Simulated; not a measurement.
# Run report: CH6Cl2Si2, molecular dynamics (part 1 of 2)

The run: molecular dynamics of CH6Cl2Si2, SMILES [SiH3]C[SiH](Cl)Cl. Method and program: RKS revPBE/6-31G*.

The geometry comes from this level: PBE0-D4/def2-TZVP. Figures and captions count atoms from 1; the log counts them from 0 in places.

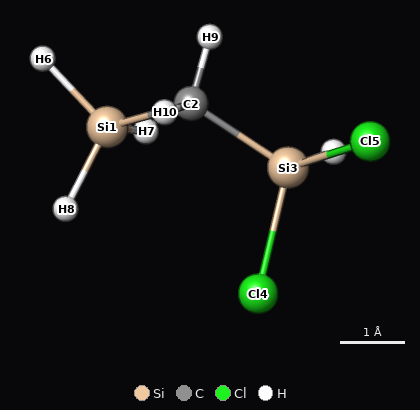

The input geometry (ball-and-stick view, seen at a tilt; atoms are numbered from 1 in the order of the input). Bond lengths as drawn: Cl–Si 2.05 Å, C–H 1.09 to 1.10 Å, C–Si 1.84 to 1.88 Å and H–Si 1.48 to 1.49 Å.

### Summary

- outcome: finished
- mean temperature over the second half: 722 K
- trajectory: 50 steps, 50 fs
- ensemble: nvt_langevin
- temperature in the input: 1500 K
- time step: 1 fs
- potential energy (last step): −41927.3472 eV
- SCF solution under orbital rotations (last step): stable
- largest force (length of the vector) (last step): 2.422 eV/Å
- dipole moment (last step): 3.13 D
- hardware: 4 threads of Arm Neoverse V1, 23 GiB of memory available, shared host
- wall time: 76 s (CPU time 4.8 min)
- peak memory: 0.17 GiB

So short a trajectory is not equilibrated. The logged temperature at the start can lie below the typed one, since it is counted over all degrees of freedom. The temperature stays far from the 1500 K of the thermostat over the second half: the run isn't equilibrated.

### Input file
```yaml
crystal:
  periodic: [false, false, false]
  atoms:
    - {symbol: Si, position_ang: [-1.321379, 0.759629, 0.593822]}
    - {symbol: C, position_ang: [0.501315, 0.554217, 0.174877]}
    - {symbol: Si, position_ang: [0.915746, -0.993604, -0.739580]}
    - {symbol: Cl, position_ang: [0.274148, -2.623097, 0.323503]}
    - {symbol: Cl, position_ang: [2.940647, -1.149107, -1.013007]}
    - {symbol: H, position_ang: [-1.584348, 2.161327, 1.012128]}
    - {symbol: H, position_ang: [-2.152743, 0.455478, -0.601184]}
    - {symbol: H, position_ang: [-1.702830, -0.157709, 1.695350]}
    - {symbol: H, position_ang: [0.821310, 1.396337, -0.449608]}
    - {symbol: H, position_ang: [1.089238, 0.591974, 1.097575]}
    - {symbol: H, position_ang: [0.284393, -1.052448, -2.073277]}
basis:
  gaussian: {orbitals: "6-31G*"}
hamiltonian: {xc: {name: revPBE}}
md: {timestep: 1 fs, n_steps: 50, ensemble: nvt_langevin, temperature: 1500, initial_velocities: maxwell_boltzmann, friction: 0.01, seed: 719}
```

Command:
```bash
dft run in.yaml --threads 4 --pin off --events-out ev --progress --plain --max-ram 10444MiB
```

### The program's output
```
Functional definition: revPBE
  name "revPBE"
  cite "Zhang & Yang, Phys. Rev. Lett. 80, 890 (1998) doi:10.1103/PhysRevLett.80.890"
  cite "Perdew, Burke & Ernzerhof, Phys. Rev. Lett. 77, 3865 (1996) doi:10.1103/PhysRevLett.77.3865"
  parameter kappa = 1.245
  parameter beta = 0.06672455060314922
  exchange = pbe_x(kappa = kappa, mu = beta*pi^2/3)
  correlation = pbe_c(beta = beta)
1297 factors; their error is unknown
mean field evaluation 1: about -41922.1403 eV, gradient 5.0e1 eV
mean field evaluation 2: about -41913.5922 eV, gradient 7.0e1 eV
mean field evaluation 4: about -41928.0519 eV, gradient 3.5e0 eV
mean field evaluation 8: about -41928.0876 eV, gradient 3.4e-2 eV
mean field evaluation 16: about -41927.9933 eV, gradient 9.8e-5 eV
mean field -41927.99333826 eV, -1540.8253353665 hartree, gradient 1.6e-5 eV, S^2 0.000000; 0 other end points of the search recorded, 0 dependent functions left out
the calculation of the forces begins
reference -41927.99338638 eV, -1540.8253371350 hartree; 37, 37 occupied and 66, 66 virtual orbitals, 1297 factors
md step     0: t =     0.00 fs  T =  1363.6 K  F+E_penalty+E_count = -41927.99333826 eV  E_kin = 1.938900 eV  (27 SCF iters)
these checks for a lower state are left out or cut short: starts, cluster_reference, orbital_swaps, neighbouring_geometries, increment
1297 factors; their error is unknown
mean field -41927.91259078 eV, -1540.8223679513 hartree, gradient 1.6e-5 eV, S^2 0.000000; 0 other end points of the search recorded, 0 dependent functions left out
the calculation of the forces begins
reference -41927.91263897 eV, -1540.8223697221 hartree; 37, 37 occupied and 66, 66 virtual orbitals, 1297 factors
md step     1: t =     1.00 fs  T =  1368.3 K  F+E_penalty+E_count = -41927.91259078 eV  E_kin = 1.945602 eV  (27 SCF iters)
[... from here on the SCF iterations and repeated set-up lines of each step are left out, up to the last step ...]
md step     2: t =     2.00 fs  T =  1286.2 K  F+E_penalty+E_count = -41927.77722059 eV  E_kin = 1.828835 eV  (27 SCF iters)
md step     3: t =     3.00 fs  T =  1199.0 K  F+E_penalty+E_count = -41927.64542126 eV  E_kin = 1.704867 eV  (28 SCF iters)
md step     4: t =     4.00 fs  T =   984.6 K  F+E_penalty+E_count = -41927.55787274 eV  E_kin = 1.399934 eV  (28 SCF iters)
md step     5: t =     5.00 fs  T =  1064.8 K  F+E_penalty+E_count = -41927.47501266 eV  E_kin = 1.514030 eV  (28 SCF iters)
md step     6: t =     6.00 fs  T =   985.9 K  F+E_penalty+E_count = -41927.36494369 eV  E_kin = 1.401769 eV  (28 SCF iters)
md step     7: t =     7.00 fs  T =   859.9 K  F+E_penalty+E_count = -41927.25933429 eV  E_kin = 1.222700 eV  (28 SCF iters)
md step     8: t =     8.00 fs  T =   769.0 K  F+E_penalty+E_count = -41927.16204739 eV  E_kin = 1.093397 eV  (28 SCF iters)
md step     9: t =     9.00 fs  T =   646.5 K  F+E_penalty+E_count = -41927.09451155 eV  E_kin = 0.919232 eV  (28 SCF iters)
md step    10: t =    10.00 fs  T =   684.9 K  F+E_penalty+E_count = -41927.10589414 eV  E_kin = 0.973898 eV  (28 SCF iters)
md step    11: t =    11.00 fs  T =   727.1 K  F+E_penalty+E_count = -41927.18805801 eV  E_kin = 1.033828 eV  (28 SCF iters)
md step    12: t =    12.00 fs  T =   844.8 K  F+E_penalty+E_count = -41927.29471810 eV  E_kin = 1.201196 eV  (27 SCF iters)
md step    13: t =    13.00 fs  T =   949.5 K  F+E_penalty+E_count = -41927.39203907 eV  E_kin = 1.350109 eV  (27 SCF iters)
md step    14: t =    14.00 fs  T =   922.6 K  F+E_penalty+E_count = -41927.45331072 eV  E_kin = 1.311799 eV  (27 SCF iters)
md step    15: t =    15.00 fs  T =   956.3 K  F+E_penalty+E_count = -41927.50399533 eV  E_kin = 1.359658 eV  (27 SCF iters)
md step    16: t =    16.00 fs  T =  1025.2 K  F+E_penalty+E_count = -41927.55897547 eV  E_kin = 1.457735 eV  (28 SCF iters)
md step    17: t =    17.00 fs  T =  1047.3 K  F+E_penalty+E_count = -41927.56982686 eV  E_kin = 1.489050 eV  (28 SCF iters)
md step    18: t =    18.00 fs  T =  1052.5 K  F+E_penalty+E_count = -41927.55170706 eV  E_kin = 1.496471 eV  (30 SCF iters)
md step    19: t =    19.00 fs  T =  1014.1 K  F+E_penalty+E_count = -41927.51611414 eV  E_kin = 1.441939 eV  (28 SCF iters)
md step    20: t =    20.00 fs  T =  1009.1 K  F+E_penalty+E_count = -41927.44210549 eV  E_kin = 1.434837 eV  (30 SCF iters)
md step    21: t =    21.00 fs  T =   950.0 K  F+E_penalty+E_count = -41927.34568346 eV  E_kin = 1.350720 eV  (29 SCF iters)
md step    22: t =    22.00 fs  T =   954.1 K  F+E_penalty+E_count = -41927.27234973 eV  E_kin = 1.356660 eV  (29 SCF iters)
md step    23: t =    23.00 fs  T =   894.8 K  F+E_penalty+E_count = -41927.21230882 eV  E_kin = 1.272260 eV  (29 SCF iters)
md step    24: t =    24.00 fs  T =   837.5 K  F+E_penalty+E_count = -41927.12645533 eV  E_kin = 1.190854 eV  (28 SCF iters)
md step    25: t =    25.00 fs  T =   740.7 K  F+E_penalty+E_count = -41927.04821079 eV  E_kin = 1.053167 eV  (29 SCF iters)
md step    26: t =    26.00 fs  T =   732.2 K  F+E_penalty+E_count = -41927.02811401 eV  E_kin = 1.041123 eV  (29 SCF iters)
md step    27: t =    27.00 fs  T =   836.6 K  F+E_penalty+E_count = -41927.06588171 eV  E_kin = 1.189514 eV  (30 SCF iters)
md step    28: t =    28.00 fs  T =   893.4 K  F+E_penalty+E_count = -41927.12304552 eV  E_kin = 1.270265 eV  (29 SCF iters)
md step    29: t =    29.00 fs  T =   902.4 K  F+E_penalty+E_count = -41927.17312726 eV  E_kin = 1.283110 eV  (29 SCF iters)
md step    30: t =    30.00 fs  T =   914.5 K  F+E_penalty+E_count = -41927.17321460 eV  E_kin = 1.300268 eV  (29 SCF iters)
md step    31: t =    31.00 fs  T =   848.0 K  F+E_penalty+E_count = -41927.15095497 eV  E_kin = 1.205743 eV  (29 SCF iters)
md step    32: t =    32.00 fs  T =   868.9 K  F+E_penalty+E_count = -41927.16659770 eV  E_kin = 1.235476 eV  (29 SCF iters)
md step    33: t =    33.00 fs  T =   907.7 K  F+E_penalty+E_count = -41927.19324307 eV  E_kin = 1.290642 eV  (30 SCF iters)
md step    34: t =    34.00 fs  T =   802.6 K  F+E_penalty+E_count = -41927.17913050 eV  E_kin = 1.141186 eV  (28 SCF iters)
md step    35: t =    35.00 fs  T =   720.9 K  F+E_penalty+E_count = -41927.11804573 eV  E_kin = 1.025071 eV  (29 SCF iters)
md step    36: t =    36.00 fs  T =   634.3 K  F+E_penalty+E_count = -41927.04545259 eV  E_kin = 0.901937 eV  (29 SCF iters)
md step    37: t =    37.00 fs  T =   606.2 K  F+E_penalty+E_count = -41927.00052891 eV  E_kin = 0.861958 eV  (30 SCF iters)
md step    38: t =    38.00 fs  T =   644.2 K  F+E_penalty+E_count = -41926.99865046 eV  E_kin = 0.915998 eV  (29 SCF iters)
md step    39: t =    39.00 fs  T =   607.3 K  F+E_penalty+E_count = -41927.00218751 eV  E_kin = 0.863555 eV  (30 SCF iters)
md step    40: t =    40.00 fs  T =   605.5 K  F+E_penalty+E_count = -41926.98391062 eV  E_kin = 0.860908 eV  (28 SCF iters)
md step    41: t =    41.00 fs  T =   490.1 K  F+E_penalty+E_count = -41926.97019039 eV  E_kin = 0.696814 eV  (29 SCF iters)
md step    42: t =    42.00 fs  T =   494.0 K  F+E_penalty+E_count = -41926.98668242 eV  E_kin = 0.702411 eV  (31 SCF iters)
md step    43: t =    43.00 fs  T =   613.7 K  F+E_penalty+E_count = -41927.03796253 eV  E_kin = 0.872586 eV  (30 SCF iters)
md step    44: t =    44.00 fs  T =   648.1 K  F+E_penalty+E_count = -41927.11088949 eV  E_kin = 0.921553 eV  (28 SCF iters)
md step    45: t =    45.00 fs  T =   635.3 K  F+E_penalty+E_count = -41927.17800836 eV  E_kin = 0.903309 eV  (29 SCF iters)
md step    46: t =    46.00 fs  T =   636.6 K  F+E_penalty+E_count = -41927.22881442 eV  E_kin = 0.905156 eV  (28 SCF iters)
md step    47: t =    47.00 fs  T =   675.0 K  F+E_penalty+E_count = -41927.27079639 eV  E_kin = 0.959807 eV  (28 SCF iters)
md step    48: t =    48.00 fs  T =   832.7 K  F+E_penalty+E_count = -41927.30657189 eV  E_kin = 1.184015 eV  (29 SCF iters)
md step    49: t =    49.00 fs  T =   777.6 K  F+E_penalty+E_count = -41927.32565085 eV  E_kin = 1.105593 eV  (29 SCF iters)
these checks for a lower state are left out or cut short: starts, cluster_reference, orbital_swaps, neighbouring_geometries, increment
1297 factors; their error is unknown
mean field -41927.34714301 eV, -1540.8015881289 hartree, gradient 2.2e-5 eV, S^2 0.000000; 0 other end points of the search recorded, 0 dependent functions left out
the calculation of the forces begins
reference -41927.34719357 eV, -1540.8015899871 hartree; 37, 37 occupied and 66, 66 virtual orbitals, 1297 factors
1297 factors; their error is unknown
mean field evaluation 416: about -41927.4390 eV, gradient 2.9e-1 eV
mean field -41927.34714301 eV, -1540.8015881289 hartree, gradient 2.2e-5 eV, S^2 0.000000; 1 other end points of the search recorded, 0 dependent functions left out
the calculation of the forces begins
reference -41927.34719357 eV, -1540.8015899871 hartree; 37, 37 occupied and 66, 66 virtual orbitals, 1297 factors
md step    50: t =    50.00 fs  T =   708.9 K  F+E_penalty+E_count = -41927.34714301 eV  E_kin = 1.007957 eV  (28 SCF iters)
```

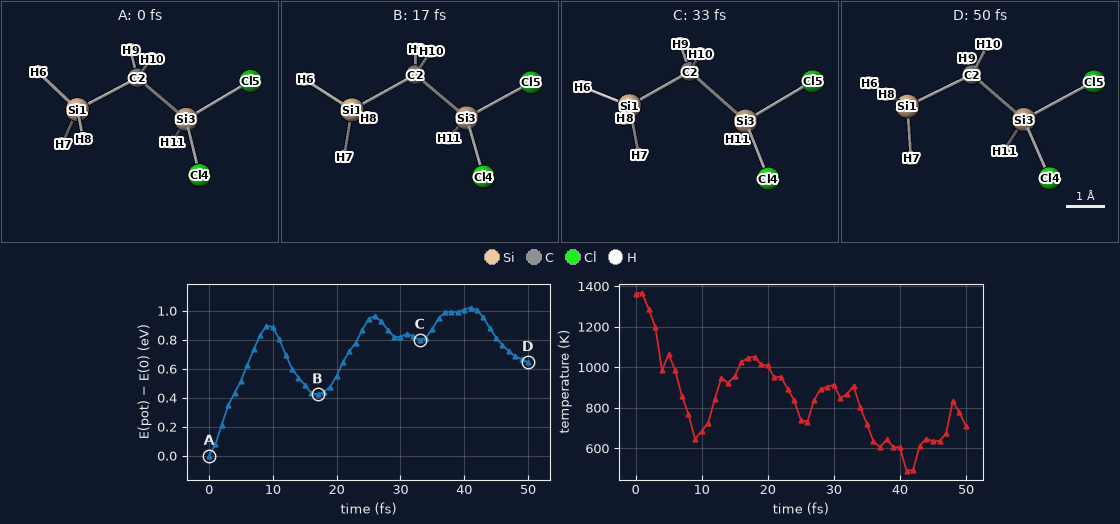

Frames of the molecular dynamics (ball-and-stick, seen at a tilt) above the curves, on which the letters mark them. The trajectory kept here has 51 frames over 50 fs. The temperature starts at 1364 K, ranges from 490 to 1368 K and averages 722 K over the second half. The potential energy ends 0.646 eV above its first value. After an unweighted best fit of the last frame on the first, the root-mean-square displacement is 0.56 Å, and H8 has moved furthest (1.06 Å).

```
Total energy: -41927.34719357 eV, -1540.8015899871 hartree
Atom 0 at    -1.631356     0.955672     0.378603 Å, force     1.667820     1.520199    -0.879382 eV/Å
Atom 1 at     0.336918     0.725314     0.217160 Å, force     0.235205    -0.720585    -1.372197 eV/Å
Atom 2 at     0.930357    -0.871801    -0.764937 Å, force     0.100705    -0.878739     1.189269 eV/Å
Atom 3 at     0.423086    -2.812007     0.003809 Å, force    -0.113818     0.716411     0.017709 eV/Å
Atom 4 at     3.095399    -1.073951    -0.769990 Å, force    -1.124373     0.559432    -0.303824 eV/Å
Atom 5 at    -1.986217     2.263548    -0.352440 Å, force     0.193155    -0.568949     0.041974 eV/Å
Atom 6 at    -2.282469    -0.143337    -0.282889 Å, force    -0.605463    -0.915599    -0.412448 eV/Å
Atom 7 at    -2.144408     1.243017     1.693321 Å, force    -0.213183    -0.201179     1.226505 eV/Å
Atom 8 at     0.617330     1.395437    -0.638546 Å, force    -0.160655     0.293016     0.404018 eV/Å
Atom 9 at     1.043712     0.984104     1.032601 Å, force    -0.503497    -0.156104     0.070037 eV/Å
Atom 10 at     0.212205    -0.963868    -2.090504 Å, force     0.524105     0.352097     0.018340 eV/Å
Dipole moment:    -0.299857     0.578146    -0.015744 e Å
```

### Trajectory as extended XYZ (Å, eV, eV/Å), 19 of the 51 frames kept, from step=0 to step=50
```
11
Properties=species:S:1:pos:R:3:forces:R:3 step=0 time_fs=0.0 energy=-41927.99334 temperature=1363.6
Si   -1.3214    0.7596    0.5938   -0.2505   0.0408   0.0567
C     0.5013    0.5542    0.1749    0.0777   0.1518   0.0563
Si    0.9157   -0.9936   -0.7396   -0.1909   0.0393  -0.2423
Cl    0.2741   -2.6231    0.3235   -0.2367  -0.6154   0.3476
Cl    2.9406   -1.1491   -1.0130    0.7401  -0.0307  -0.1409
H    -1.5843    2.1613    1.0121   -0.0668   0.2648   0.0813
H    -2.1527    0.4555   -0.6012   -0.1765  -0.0397  -0.2015
H    -1.7028   -0.1577    1.6953   -0.0943  -0.1475   0.2017
H     0.8213    1.3963   -0.4496    0.1178   0.2971  -0.1785
H     1.0892    0.5920    1.0976    0.2008   0.0516   0.3017
H     0.2844   -1.0524   -2.0733   -0.1205  -0.0121  -0.2822
11
Properties=species:S:1:pos:R:3:forces:R:3 step=3 time_fs=3.0 energy=-41927.64542 temperature=1199.0
Si   -1.3669    0.7798    0.5655    1.7305  -0.4233   0.8408
C     0.5335    0.5399    0.1735   -0.8346   0.2308   2.1979
Si    0.9444   -0.9723   -0.7396   -1.1740  -0.6612  -0.6092
Cl    0.2787   -2.6331    0.2985   -0.1325  -0.4117   0.3133
Cl    2.9419   -1.1551   -0.9714    1.2662  -0.0784  -0.3346
H    -1.6273    2.1368    1.0652   -0.1577   0.6738  -0.2213
H    -2.1242    0.3265   -0.5688   -0.8234  -0.1242  -0.9364
H    -1.5689   -0.0620    1.7272   -0.5247  -0.6774   0.6995
H     0.6780    1.4032   -0.4227    0.9400   1.3203  -1.0328
H     1.1392    0.6299    1.1412   -0.6463  -0.0078  -1.0223
H     0.2050   -1.0774   -2.0535    0.3566   0.1591   0.1051
11
Properties=species:S:1:pos:R:3:forces:R:3 step=6 time_fs=6.0 energy=-41927.36494 temperature=985.9
Si   -1.4143    0.7925    0.5451    1.8110  -1.6332   1.2334
C     0.5478    0.5353    0.1796   -1.2937   3.0093   0.7567
Si    0.9696   -0.9596   -0.7356   -1.9927  -0.9175  -0.9859
Cl    0.2839   -2.6457    0.2754   -0.0809  -0.2659   0.2696
Cl    2.9471   -1.1613   -0.9291    1.7299  -0.1201  -0.4138
H    -1.6964    2.1492    1.0721   -0.1591   0.4570  -0.4640
H    -2.1575    0.2208   -0.6218   -0.2747   0.3077   0.0846
H    -1.4580   -0.0464    1.8081   -0.6818  -0.0351  -0.3068
H     0.6048    1.4845   -0.4656    0.9159  -0.9945   0.4571
H     1.1367    0.6794    1.1538   -0.6792  -0.0564  -1.1433
H     0.1813   -1.0722   -2.0626    0.7056   0.2486   0.5124
```
